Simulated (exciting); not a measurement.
System: Tc.

Input

```
<input>
  <title>Tc</title>
  <structure speciespath="./" tshift="false">
    <crystal scale="1">
      <basevect>0.090468748490 3.720957666790 3.725364508113</basevect>
      <basevect>3.792918437616 0.065301375963 3.750531880640</basevect>
      <basevect>3.728656411022 3.681863012724 0.129563402557</basevect>
    </crystal>
    <species speciesfile="Tc.xml" rmt="2.3">
      <atom coord="-0.006749000000 -0.006814000000 0.036311000000"/>
    </species>
  </structure>
  <groundstate do="fromscratch" ngridk="12 12 12" rgkmax="9" gmaxvr="14" lmaxapw="10" lmaxmat="10" lmaxvr="8" xctype="GGA_PBE" stype="Fermi Dirac" swidth="0.00183747" nempty="12" ValenceRelativity="iora*" epsengy="1e-05" epspot="1e-05" maxscl="60" tforce="true" outputlevel="normal"/>
  <properties>
    <chargedensityplot>
      <plot3d>
        <box grid="14 15 14">
          <origin coord="0 0 0"/>
          <point coord="1 0 0"/>
          <point coord="0 1 0"/>
          <point coord="0 0 1"/>
        </box>
      </plot3d>
    </chargedensityplot>
    <elfplot>
      <plot3d>
        <box grid="14 15 14">
          <origin coord="0 0 0"/>
          <point coord="1 0 0"/>
          <point coord="0 1 0"/>
          <point coord="0 0 1"/>
        </box>
      </plot3d>
    </elfplot>
    <exccplot>
      <plot3d>
        <box grid="14 15 14">
          <origin coord="0 0 0"/>
          <point coord="1 0 0"/>
          <point coord="0 1 0"/>
          <point coord="0 0 1"/>
        </box>
      </plot3d>
    </exccplot>
  </properties>
</input>
```

Run with:

```sh
OMP_NUM_THREADS=1 exciting_smp
```

Below, planes, directions and counts refer to the conventional cell (a = 2.71 Å, b = 2.71 Å, c = 2.77 Å, α = 61.97°, β = 61.11°, γ = 61.12°).

Space group P-1.

Theory: exciting sodium, exciting Kohn-Sham DFT of a periodic cell, PBE, all-electron LAPW+lo, shipped species files.

What will maps of the electron density and electron localisation function show?

Tc–Tc (2.71 Å): ρ at the midpoint is about 0.39 e/Å³; the ELF is about 0.30 at the midpoint; no localised pair shows between them.
Tc–Tc (2.77 Å): the density is about 0.35 e/Å³ at the midpoint; the ELF is about 0.30 at the midpoint; no localised pair shows between them.
Tc–Tc (2.82 Å): ρ at the midpoint is about 0.33 e/Å³; the ELF is about 0.30 at the midpoint; no localised pair shows between them.

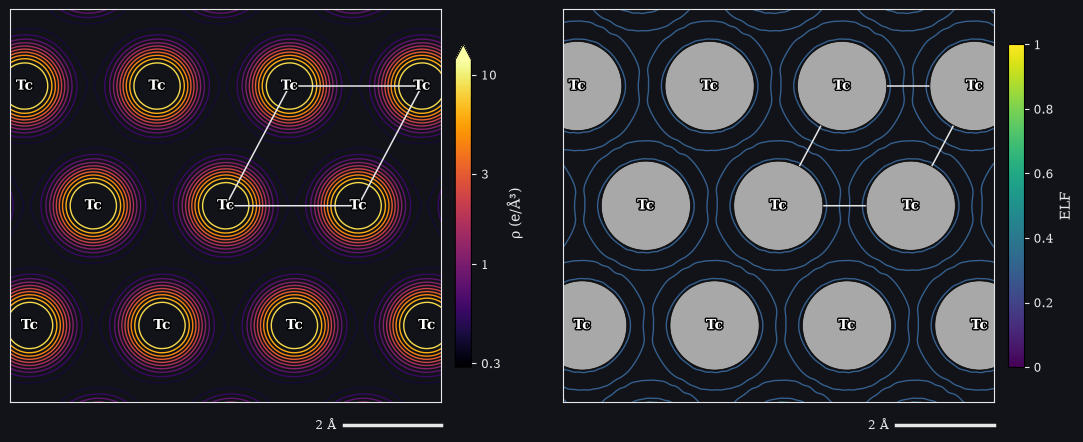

Computed electron density and electron localisation function on the (100) plane of the conventional cell, in this order. Grey discs cover the atomic cores in the ELF map. 

The PBE single point behind this took 7.2 min of wall time on one thread of Arm Neoverse V2. The host was shared with other jobs, which can slow a run.
